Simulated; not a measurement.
# F_i in KAsF₆: formation energy and charge states

An F interstitial, placed in a void with 4 neighbours (F_i) in KAsF₆ (R3̄), in a supercell of 64 atoms. The energies are LDA results of an electronic-structure code, at geometries from PBEsol. Formation energies are given with chemical potentials of the pure elements. For F this is the F-rich limit, where the defect costs the least; other conditions shift all charge states alike. The solid line is the lowest formation energy, dotted lines continue each charge state, and the slope is the charge.

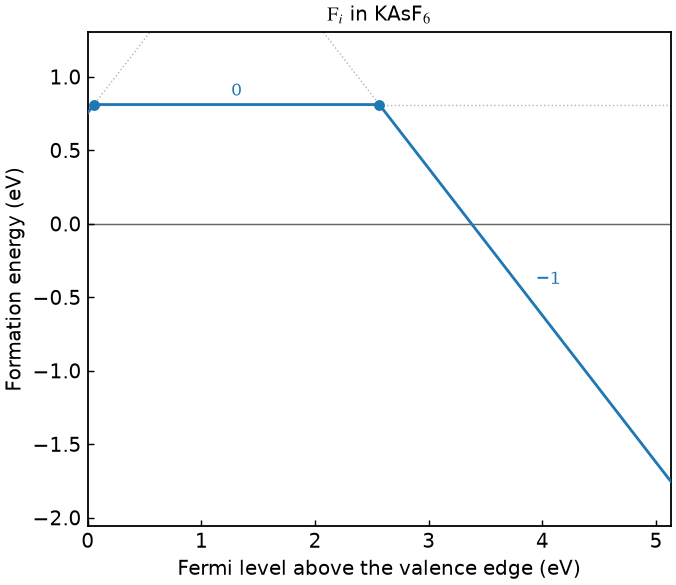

From the valence edge to the conduction edge the lowest charge state goes +1 → 0 → −1. The transition levels are ε(+1/0) = 0.05 eV and ε(0/−1) = 2.56 eV, counted from the valence edge. ε(+1/0) lies so close to a band edge that a cell of 64 atoms can't tell it from a shallow level. The formation energy is negative above about 3.4 eV; the crystal would take up the defect until the Fermi level leaves that range.

Charge states from +1 to −1 were run. Only this site was run; in some charge states another one may be lower. Charged states carry corrections for the periodic images and the potential's zero, of up to 0.67 eV. LDA gives a gap of 5.13 eV, probably less than the measured one, and it can misplace deep levels by an eV or more. The host's structure is taken as given; whether KAsF₆ has it at room conditions isn't tested.

Unless a measurement is named, the values are calculated.

Measured cost of this study's runs, whether or not they are used above, all on 4 threads of Arm Neoverse V1, shared host:

| run | level | formula | atoms | charge | k-mesh | cutoff | wall time |
| --- | --- | --- | --- | --- | --- | --- | --- |
| SCF | LDA | K8As8F49 | 65 | -1 | 1×1×1 | 420 eV | 27 s |
| SCF | LDA, spin-polarised | K8As8F49 | 65 | 0 | 1×1×1 | 420 eV | 72 s |
| SCF | LDA | K8As8F49 | 65 | +1 | 1×1×1 | 420 eV | 28 s |
| SCF | LDA, spin-polarised | K8As8F49 | 65 | +1 | 1×1×1 | 420 eV | 76 s |
| SCF and bands | LDA | KAsF6 | 8 | 0 | 2×2×2 | 420 eV | 3.9 s |
| place-levels (post-processing) | LDA | K8As8F49 | 65 | 0 | – | – | 0.26 s |

Each time is that of one step. Some steps read the files of earlier runs, which need not all be listed here.
